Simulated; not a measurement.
# Al₂O₃ seen along its three axes

Al₂O₃ in the hexagonal space group P6̄m2; a = 2.862 Å and c = 8.432 Å. This is the relaxed structure, by PBEsol.

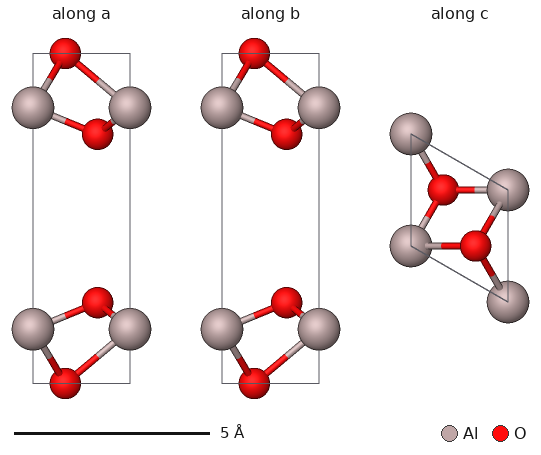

Down c the outline of the cell is a rhombus with angles of 60° and 120°, 2.86 Å on a side. The other two views show the cell's height c = 8.43 Å.

Atoms that lie behind one another merge in such a view: the 12 balls drawn show at 8 places down a, 8 places down b and 6 places down c.

Al₂O₃ normally takes another structure (R3̄c).

Measured cost: 19 s on 4 threads of Arm Neoverse V1, shared host (cell relaxation, PBEsol, Al2O3, 5 atoms, k-mesh 9×9×4, cutoff 600 eV).
